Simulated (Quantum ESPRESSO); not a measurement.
# BaCoSO: parallel and opposed starts, part 2 of 3

A self-consistent run ends on one state, which hangs on the start. Several orders of BaCoSO are started in Quantum ESPRESSO and their energies compared.

Quantum ESPRESSO 7.5; PBE with U = 3.5 eV on Co d (ortho-atomic projectors); plane waves with GBRV 1.5 PBE potentials, no spin-orbit coupling.

So far, largest spin moment in the atom's sphere (μB): step 2 (run 1, typed as ferro ++) 2.41.

### Step 3. Start 2: antiferro +−

pw.in

```
&CONTROL
  calculation = 'scf'
  prefix = 'pwscf'
  outdir = './tmp'
  pseudo_dir = './pseudo'
  disk_io = 'nowf'
/
&SYSTEM
  ibrav = 0
  celldm(1) = 8
  nat = 8
  ntyp = 5
  ecutwfc = 40
  ecutrho = 280
  nbnd = 51
  occupations = 'smearing'
  smearing = 'fd'
  degauss = 0.00367493
  nspin = 2
  starting_magnetization(1) = 0
  starting_magnetization(2) = 0.1765
  starting_magnetization(3) = -0.1765
  starting_magnetization(4) = 0
  starting_magnetization(5) = 0
/
&ELECTRONS
  conv_thr = 1.6d-08
  electron_maxstep = 150
  mixing_beta = 0.3
/
ATOMIC_SPECIES
Ba    137.3270 ba_pbe_v1.uspp.F.UPF
Co1    58.9332 co_pbe_v1.2.uspp.F.UPF
Co2    58.9332 co_pbe_v1.2.uspp.F.UPF
S      32.0600 s_pbe_v1.4.uspp.F.UPF
O      15.9990 o_pbe_v1.2.uspp.F.UPF
CELL_PARAMETERS alat
   0.4766149123648   -1.5252208681147    0.0000000000000
   0.4766149123648    1.5252208681147    0.0000000000000
   0.0000000000000    0.0000000000000    1.4597057168843
ATOMIC_POSITIONS crystal
Ba      0.6136220000    0.3863780000    0.2500000000
Ba      0.3863780000    0.6136220000    0.7500000000
Co1     0.9056390000    0.0943610000    0.2500000000
Co2     0.0943610000    0.9056390000    0.7500000000
S       0.3095670000    0.6904330000    0.2500000000
S       0.6904330000    0.3095670000    0.7500000000
O       0.0000000000    0.0000000000    0.5000000000
O       0.0000000000    0.0000000000    0.0000000000
K_POINTS automatic
6 6 4 0 0 0
HUBBARD {ortho-atomic}
U Co1-3d 3.5000
U Co2-3d 3.5000
```

The run is started by

```sh
$ OMP_NUM_THREADS=1 mpirun -n 8 pw.x -nk 8 -in pw.in > pw.out
```

The log of the run:

```text
[banner, memory and clock lines left out]
Program PWSCF v.7.5 starts

     Message from routine setup:
     using ibrav=0 with symmetry is DISCOURAGED, use correct ibrav instead

     bravais-lattice index     =            0
     lattice parameter (alat)  =       8.0000  a.u.
     unit-cell volume          =    1086.5898 (a.u.)^3
     number of atoms/cell      =            8
     number of atomic types    =            5
     number of electrons       =        78.00
     number of Kohn-Sham states=           51
     kinetic-energy cutoff     =      40.0000  Ry
     charge density cutoff     =     280.0000  Ry
     scf convergence threshold =      1.6E-08
     mixing beta               =       0.3000
     number of iterations used =            8  plain     mixing
     Exchange-correlation= SLA  PW   PBE  PBE
                           (   1   4   3   4   0   0   0)
     Hubbard projectors: ortho-atomic
     Hubbard parameters of DFT+U (Dudarev formulation) in eV:
     U(Co1-3d) =  3.5000
     U(Co2-3d) =  3.5000

     Internal variables: lda_plus_u =T, lda_plus_u_kind = 0

     Internal variables: orbital_resolved =F, hub_pot_fix =F, apply_U = F

     celldm(1)=   8.000000  celldm(2)=   0.000000  celldm(3)=   0.000000
     celldm(4)=   0.000000  celldm(5)=   0.000000  celldm(6)=   0.000000

     crystal axes: (cart. coord. in units of alat)
               a(1) = (   0.476615  -1.525221   0.000000 )
               a(2) = (   0.476615   1.525221   0.000000 )
               a(3) = (   0.000000   0.000000   1.459706 )

     reciprocal axes: (cart. coord. in units 2 pi/alat)
               b(1) = (  1.049065 -0.327821  0.000000 )
               b(2) = (  1.049065  0.327821 -0.000000 )
               b(3) = ( -0.000000  0.000000  0.685070 )

     PseudoPot. # 1 for Ba read from file:
     ba_pbe_v1.uspp.F.UPF
     Pseudo is Ultrasoft + core correction, Zval = 10.0

     PseudoPot. # 2 for Co read from file:
     co_pbe_v1.2.uspp.F.UPF
     Pseudo is Ultrasoft + core correction, Zval = 17.0

     PseudoPot. # 3 for Co read from file:
     co_pbe_v1.2.uspp.F.UPF
     Pseudo is Ultrasoft + core correction, Zval = 17.0

     PseudoPot. # 4 for S  read from file:
     s_pbe_v1.4.uspp.F.UPF
     Pseudo is Ultrasoft + core correction, Zval =  6.0

     PseudoPot. # 5 for O  read from file:
     o_pbe_v1.2.uspp.F.UPF
     Pseudo is Ultrasoft + core correction, Zval =  6.0

     atomic species   valence    mass     pseudopotential
     Ba               10.00   137.32700     Ba( 1.00)
     Co1              17.00    58.93320     Co( 1.00)
     Co2              17.00    58.93320     Co( 1.00)
     S                 6.00    32.06000     S ( 1.00)
     O                 6.00    15.99900     O ( 1.00)

     Starting magnetic structure
     atomic species   magnetization
     Ba              0.000
     Co1             0.176
     Co2            -0.176
     S               0.000
     O               0.000

      4 Sym. Ops. (no inversion) found ( 2 have fractional translation)

   Cartesian axes

     site n.     atom                  positions (alat units)
         1        Ba     tau(   1) = (   0.4766149  -0.3465973   0.3649264  )
         2        Ba     tau(   2) = (   0.4766149   0.3465973   1.0947793  )
         3        Co1    tau(   3) = (   0.4766149  -1.2373781   0.3649264  )
         4        Co2    tau(   4) = (   0.4766149   1.2373781   1.0947793  )
         5        S      tau(   5) = (   0.4766149   0.5809048   0.3649264  )
         6        S      tau(   6) = (   0.4766149  -0.5809048   1.0947793  )
         7        O      tau(   7) = (   0.0000000   0.0000000   0.7298529  )
         8        O      tau(   8) = (   0.0000000   0.0000000   0.0000000  )

     number of k points=    39  Fermi-Dirac smearing, width (Ry)=  0.0037
                       cart. coord. in units 2pi/alat
        k(    1) = (   0.0000000   0.0000000   0.0000000), wk =   0.0069444
        k(    2) = (   0.0000000   0.0000000   0.1712674), wk =   0.0138889
        k(    3) = (   0.0000000   0.0000000  -0.3425348), wk =   0.0069444
        k(    4) = (   0.1748442   0.0546369   0.0000000), wk =   0.0277778
        k(    5) = (   0.1748442   0.0546369   0.1712674), wk =   0.0555556
        [... 34 further k-points ...]

     Dense  grid:    85979 G-vectors     FFT dimensions: (  72,  72,  64)

     Smooth grid:    37137 G-vectors     FFT dimensions: (  54,  54,  48)

     Check: negative core charge=   -0.000013
     Generating pointlists ...
     new r_m :   0.2859 (alat units)  2.2874 (a.u.) for type    1
     new r_m :   0.1917 (alat units)  1.5338 (a.u.) for type    2
     new r_m :   0.1917 (alat units)  1.5338 (a.u.) for type    3
     new r_m :   0.2308 (alat units)  1.8464 (a.u.) for type    4
     new r_m :   0.1917 (alat units)  1.5338 (a.u.) for type    5

     Initial potential from superposition of free atoms

     starting charge      75.9699, renormalised to      78.0000

     negative rho (up, down):  9.704E-02 9.704E-02

     STARTING HUBBARD OCCUPATIONS:

     =================== HUBBARD OCCUPATIONS ===================
     ------------------------ ATOM    3 ------------------------
     Tr[ns(  3)] (up, down, total) =   5.00000  2.00000  7.00000
     Atomic magnetic moment for atom   3 =   3.00000
     [... lines left out ...]
     ------------------------ ATOM    4 ------------------------
     Tr[ns(  4)] (up, down, total) =   2.00000  5.00000  7.00000
     Atomic magnetic moment for atom   4 =  -3.00000
     [... lines left out ...]
     Number of occupied Hubbard levels =   14.0000

     Atomic wfc used for Hubbard projectors are orthogonalized

     Starting wfcs are   68 randomized atomic wfcs

     Self-consistent Calculation

     iteration #  1     ecut=    40.00 Ry     beta= 0.30
     Davidson diagonalization with overlap
     ethr =  1.00E-02,  avg # of iterations =  2.9

     =================== HUBBARD OCCUPATIONS ===================
     ------------------------ ATOM    3 ------------------------
     Tr[ns(  3)] (up, down, total) =   4.65975  0.64677  5.30652
     Atomic magnetic moment for atom   3 =   4.01298
     [... lines left out ...]
     ------------------------ ATOM    4 ------------------------
     Tr[ns(  4)] (up, down, total) =   0.64668  4.65976  5.30644
     Atomic magnetic moment for atom   4 =  -4.01308
     [... lines left out ...]
     Number of occupied Hubbard levels =   10.6130

     negative rho (up, down):  9.171E-02 9.171E-02

     total energy              =    -846.95916204 Ry
     estimated scf accuracy    <      10.27245075 Ry

     total magnetization       =    -0.00 Bohr mag/cell
     absolute magnetization    =     8.52 Bohr mag/cell

     iteration #  2     ecut=    40.00 Ry     beta= 0.30
     Davidson diagonalization with overlap
     ethr =  1.00E-02,  avg # of iterations =  3.6

     negative rho (up, down):  9.091E-02 9.091E-02

     total energy              =    -848.51988380 Ry
     estimated scf accuracy    <      22.16993697 Ry

     total magnetization       =     0.00 Bohr mag/cell
     absolute magnetization    =     0.86 Bohr mag/cell

     [... further iterations left out ...]

     iteration # 42     ecut=    40.00 Ry     beta= 0.30
     Davidson diagonalization with overlap
     ethr =  4.68E-11,  avg # of iterations =  1.0

     negative rho (up, down):  8.683E-02 8.683E-02

     total energy              =    -850.61409639 Ry
     estimated scf accuracy    <       0.00000013 Ry

     total magnetization       =    -0.00 Bohr mag/cell
     absolute magnetization    =     5.52 Bohr mag/cell

     iteration # 43     ecut=    40.00 Ry     beta= 0.30
     Davidson diagonalization with overlap
     ethr =  4.68E-11,  avg # of iterations =  2.0

     negative rho (up, down):  8.683E-02 8.683E-02

     Magnetic moment per site  (integrated on atomic sphere of radius R)
     atom   1 (R=0.286)  charge=  7.0526  magn=  0.0030
     atom   2 (R=0.286)  charge=  7.0526  magn= -0.0030
     atom   3 (R=0.192)  charge= 14.2600  magn=  2.2764
     atom   4 (R=0.192)  charge= 14.2598  magn= -2.2769
     atom   5 (R=0.231)  charge=  4.0119  magn=  0.1005
     atom   6 (R=0.231)  charge=  4.0119  magn= -0.1005
     atom   7 (R=0.192)  charge=  5.3480  magn= -0.0002
     atom   8 (R=0.192)  charge=  5.3480  magn= -0.0002

     End of self-consistent calculation

     =================== HUBBARD OCCUPATIONS ===================
     ------------------------ ATOM    3 ------------------------
     Tr[ns(  3)] (up, down, total) =   4.91451  2.47054  7.38505
     Atomic magnetic moment for atom   3 =   2.44397
     [... lines left out ...]
     ------------------------ ATOM    4 ------------------------
     Tr[ns(  4)] (up, down, total) =   2.47017  4.91459  7.38476
     Atomic magnetic moment for atom   4 =  -2.44442
     [... lines left out ...]
     Number of occupied Hubbard levels =   14.7698

     [... lines left out ...]
     the Fermi energy is     9.2210 ev

!    total energy              =    -850.61409643 Ry
     estimated scf accuracy    <       0.00000001 Ry
     smearing contrib. (-TS)   =      -0.00409955 Ry
     internal energy E=F+TS    =    -850.60999688 Ry

     The total energy is F=E-TS. E is the sum of the following terms:
     one-electron contribution =    -609.89085080 Ry
     hartree contribution      =     340.09074316 Ry
     xc contribution           =    -152.51049284 Ry
     ewald contribution        =    -428.49799722 Ry
     Hubbard energy            =       0.19860081 Ry

     total magnetization       =    -0.00 Bohr mag/cell
     absolute magnetization    =     5.52 Bohr mag/cell

     convergence has been achieved in  43 iterations
```

Run time: 5.5 min. Hardware: 8 MPI ranks of Arm Neoverse V1, shared host; peak memory 2 GiB.

Spin moment in the atom's sphere by atom:

```csv
atom,spin moment in the atom's sphere (μB)
Ba1,0.00
Ba2,0.00
Co3,2.28
Co4,-2.28
S5,0.10
S6,-0.10
O7,0.00
O8,0.00
```

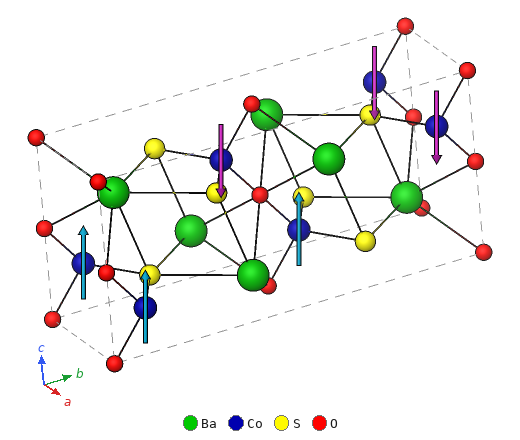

Spin moment in the atom's sphere as arrows, the longest 2.28 μB. Up and down stand for the sign. Arrows give size and sign along the axis of quantisation, drawn up and down the page. The two directions have two colours. Some periodic images of atoms are drawn too.

This step gave:

- smearing term TS: 0.05578 eV
- net moment: 0 μB
- integrated |m|: 5.52 μB
- final state: antiferromagnetic

### Step 4. Run 3, typed as antiferro q=(0,1/2,0) +−−+

The cell is doubled to 16 atoms to hold this order. The wavevector q is in fractions of the reciprocal vectors of the crystal's primitive cell, as the cells of these inputs are built from it; moments change sign between cells as cos(2π q·R).

pw.in

```
&CONTROL
  calculation = 'scf'
  prefix = 'pwscf'
  outdir = './tmp'
  pseudo_dir = './pseudo'
  disk_io = 'nowf'
/
&SYSTEM
  ibrav = 0
  celldm(1) = 8
  nat = 16
  ntyp = 5
  ecutwfc = 40
  ecutrho = 280
  nbnd = 98
  occupations = 'smearing'
  smearing = 'fd'
  degauss = 0.00367493
  nspin = 2
  starting_magnetization(1) = 0
  starting_magnetization(2) = 0.1765
  starting_magnetization(3) = -0.1765
  starting_magnetization(4) = 0
  starting_magnetization(5) = 0
/
&ELECTRONS
  conv_thr = 3.2d-08
  electron_maxstep = 150
  mixing_beta = 0.3
/
ATOMIC_SPECIES
Ba    137.3270 ba_pbe_v1.uspp.F.UPF
Co1    58.9332 co_pbe_v1.2.uspp.F.UPF
Co2    58.9332 co_pbe_v1.2.uspp.F.UPF
S      32.0600 s_pbe_v1.4.uspp.F.UPF
O      15.9990 o_pbe_v1.2.uspp.F.UPF
CELL_PARAMETERS alat
   0.4766149123648   -1.5252208681147    0.0000000000000
   0.9532298247297    3.0504417362294    0.0000000000000
   0.0000000000000    0.0000000000000    1.4597057168843
ATOMIC_POSITIONS crystal
Ba      0.6136220000    0.1931890000    0.2500000000
Ba      0.6136220000    0.6931890000    0.2500000000
Ba      0.3863780000    0.3068110000    0.7500000000
Ba      0.3863780000    0.8068110000    0.7500000000
Co1     0.9056390000    0.0471805000    0.2500000000
Co2     0.9056390000    0.5471805000    0.2500000000
Co2     0.0943610000    0.4528195000    0.7500000000
Co1     0.0943610000    0.9528195000    0.7500000000
S       0.3095670000    0.3452165000    0.2500000000
S       0.3095670000    0.8452165000    0.2500000000
S       0.6904330000    0.1547835000    0.7500000000
S       0.6904330000    0.6547835000    0.7500000000
O       0.0000000000    0.0000000000    0.5000000000
O       0.0000000000    0.5000000000    0.5000000000
O       0.0000000000    0.0000000000    0.0000000000
O       0.0000000000    0.5000000000    0.0000000000
K_POINTS automatic
6 3 4 0 0 0
HUBBARD {ortho-atomic}
U Co1-3d 3.5000
U Co2-3d 3.5000
```

The log of the run:

```text
     [... lines left out ...]
Program PWSCF v.7.5 starts
     [... lines left out ...]
     number of atoms/cell      =           16
     [... lines left out ...]
     number of electrons       =       156.00
     number of Kohn-Sham states=           98
     kinetic-energy cutoff     =      40.0000  Ry
     charge density cutoff     =     280.0000  Ry
     scf convergence threshold =      3.2E-08
     [... lines left out ...]
      4 Sym. Ops., with inversion, found ( 2 have fractional translation)
     [... lines left out ...]
     number of k points=    30  Fermi-Dirac smearing, width (Ry)=  0.0037
     [... lines left out ...]
     iteration # 28     ecut=    40.00 Ry     beta= 0.30
     [... lines left out ...]
     Magnetic moment per site  (integrated on atomic sphere of radius R)
     atom   1 (R=0.286)  charge=  7.0526  magn= -0.0039
     atom   2 (R=0.286)  charge=  7.0526  magn=  0.0039
     atom   3 (R=0.286)  charge=  7.0526  magn=  0.0039
     atom   4 (R=0.286)  charge=  7.0526  magn= -0.0039
     atom   5 (R=0.192)  charge= 14.2309  magn=  2.3895
     atom   6 (R=0.192)  charge= 14.2309  magn= -2.3895
     atom   7 (R=0.192)  charge= 14.2309  magn= -2.3895
     atom   8 (R=0.192)  charge= 14.2309  magn=  2.3895
     atom   9 (R=0.231)  charge=  4.0264  magn=  0.0006
     atom  10 (R=0.231)  charge=  4.0264  magn= -0.0006
     atom  11 (R=0.231)  charge=  4.0264  magn= -0.0006
     atom  12 (R=0.231)  charge=  4.0264  magn=  0.0006
     atom  13 (R=0.192)  charge=  5.3615  magn=  0.1496
     atom  14 (R=0.192)  charge=  5.3615  magn= -0.1496
     atom  15 (R=0.192)  charge=  5.3615  magn=  0.1496
     atom  16 (R=0.192)  charge=  5.3615  magn= -0.1496
     [... lines left out ...]
     Tr[ns(  5)] (up, down, total) =   4.93479  2.36917  7.30396
     [... lines left out ...]
     Tr[ns(  6)] (up, down, total) =   2.36918  4.93479  7.30396
     [... lines left out ...]
     Tr[ns(  7)] (up, down, total) =   2.36918  4.93479  7.30396
     [... lines left out ...]
     Tr[ns(  8)] (up, down, total) =   4.93479  2.36917  7.30396
     [... lines left out ...]
     the Fermi energy is     9.2790 ev
!    total energy              =   -1701.43239291 Ry
     estimated scf accuracy    <       0.00000003 Ry
     smearing contrib. (-TS)   =      -0.00000000 Ry
     [... lines left out ...]
     total magnetization       =     0.00 Bohr mag/cell
     absolute magnetization    =    11.59 Bohr mag/cell
     convergence has been achieved in  28 iterations
```

Run time: 15 min. Hardware: 8 MPI ranks; peak memory 4 GiB; 2 h of CPU time.

Spin moment in the atom's sphere by atom:

| atom | spin moment in the atom's sphere (μB) |
| --- | --- |
| Ba1 | 0.00 |
| Ba2 | 0.00 |
| Ba3 | 0.00 |
| Ba4 | 0.00 |
| Co5 | 2.39 |
| Co6 | -2.39 |
| Co7 | -2.39 |
| Co8 | 2.39 |
| S9 | 0.00 |
| S10 | 0.00 |
| S11 | 0.00 |
| S12 | 0.00 |
| O13 | 0.15 |
| O14 | -0.15 |
| O15 | 0.15 |
| O16 | -0.15 |

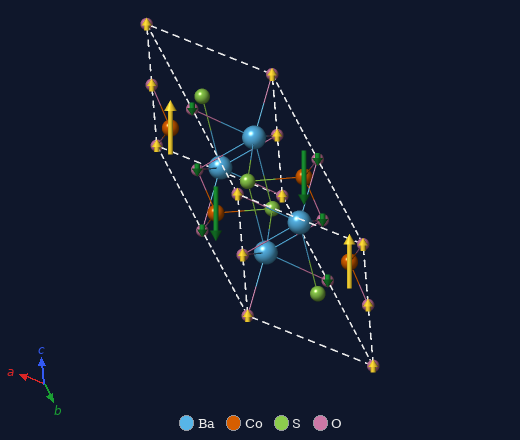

Spin moment in the atom's sphere as arrows, the longest 2.39 μB. Up and down stand for the sign. Arrows give size and sign along the axis of quantisation, drawn up and down the page. Each arrow also spans its atom, so small moments look longer than they are. The two directions have two colours. Bonds to atoms that aren't drawn are left out. Some periodic images of atoms are drawn too.

Numbers from this step:

```yaml
smearing_term_ts: 1.81e-8 eV
net_moment: 0 μB
integrated_m: 11.59 μB
final_state: antiferromagnetic
```

### Step 5. Run 4, typed as antiferro q=(0,1/2,0) +−+−

The cell is doubled to 16 atoms to hold this order.

pw.in, as its differences from that of step 4:

```diff
@@ -47,4 +47,4 @@
 Co2     0.9056390000    0.5471805000    0.2500000000
-Co2     0.0943610000    0.4528195000    0.7500000000
-Co1     0.0943610000    0.9528195000    0.7500000000
+Co1     0.0943610000    0.4528195000    0.7500000000
+Co2     0.0943610000    0.9528195000    0.7500000000
 S       0.3095670000    0.3452165000    0.2500000000
```

The log of the run:

```text
     [... lines left out ...]
Program PWSCF v.7.5 starts
     [... lines left out ...]
     number of atoms/cell      =           16
     [... lines left out ...]
     number of electrons       =       156.00
     number of Kohn-Sham states=           98
     kinetic-energy cutoff     =      40.0000  Ry
     charge density cutoff     =     280.0000  Ry
     scf convergence threshold =      3.2E-08
     [... lines left out ...]
      4 Sym. Ops., with inversion, found ( 3 have fractional translation)
     [... lines left out ...]
     number of k points=    30  Fermi-Dirac smearing, width (Ry)=  0.0037
     [... lines left out ...]
     iteration # 28     ecut=    40.00 Ry     beta= 0.30
     [... lines left out ...]
     Magnetic moment per site  (integrated on atomic sphere of radius R)
     atom   1 (R=0.286)  charge=  7.0524  magn= -0.0032
     atom   2 (R=0.286)  charge=  7.0524  magn=  0.0032
     atom   3 (R=0.286)  charge=  7.0524  magn= -0.0032
     atom   4 (R=0.286)  charge=  7.0524  magn=  0.0032
     atom   5 (R=0.192)  charge= 14.2405  magn=  2.3404
     atom   6 (R=0.192)  charge= 14.2405  magn= -2.3404
     atom   7 (R=0.192)  charge= 14.2405  magn=  2.3404
     atom   8 (R=0.192)  charge= 14.2405  magn= -2.3404
     atom   9 (R=0.231)  charge=  4.0252  magn= -0.0009
     atom  10 (R=0.231)  charge=  4.0252  magn=  0.0009
     atom  11 (R=0.231)  charge=  4.0252  magn= -0.0009
     atom  12 (R=0.231)  charge=  4.0252  magn=  0.0009
     atom  13 (R=0.192)  charge=  5.3574  magn=  0.0000
     atom  14 (R=0.192)  charge=  5.3574  magn=  0.0000
     atom  15 (R=0.192)  charge=  5.3574  magn=  0.0000
     atom  16 (R=0.192)  charge=  5.3574  magn=  0.0000
     [... lines left out ...]
     Tr[ns(  5)] (up, down, total) =   4.92569  2.40391  7.32960
     [... lines left out ...]
     Tr[ns(  6)] (up, down, total) =   2.40392  4.92569  7.32961
     [... lines left out ...]
     Tr[ns(  7)] (up, down, total) =   4.92569  2.40391  7.32960
     [... lines left out ...]
     Tr[ns(  8)] (up, down, total) =   2.40392  4.92569  7.32961
     [... lines left out ...]
     the Fermi energy is     9.3570 ev
!    total energy              =   -1701.45078390 Ry
     estimated scf accuracy    <       0.00000002 Ry
     smearing contrib. (-TS)   =      -0.00000000 Ry
     [... lines left out ...]
     total magnetization       =     0.00 Bohr mag/cell
     absolute magnetization    =    10.81 Bohr mag/cell
     convergence has been achieved in  28 iterations
```

It took 15 min on 8 MPI ranks; peak memory 4 GiB.

Read from the output:

* smearing term TS: 4.17e-10 eV
* net moment: 0 μB
* integrated |m|: 10.80 μB
* final state: antiferromagnetic
* largest moment: 2.340 μB

(Part 2 of 3 ends here.)

[Logs and program files are shortened in this print: banners, set-up blocks, solver, clock and traceback lines can be left out without a mark of their own.]

[Logs are printed without paths, hosts, clocks, repeated set-up lines and the standing remarks that a program may print on its own settings, such as how far it seeks lower states.]

[Hosts, paths, dates, database ids (printed as entryN), source tags and the programs' standing remarks are cut or masked in the printed files.]

[Where a cell is said to come from a database of computed structures, the database is the Materials Project.]
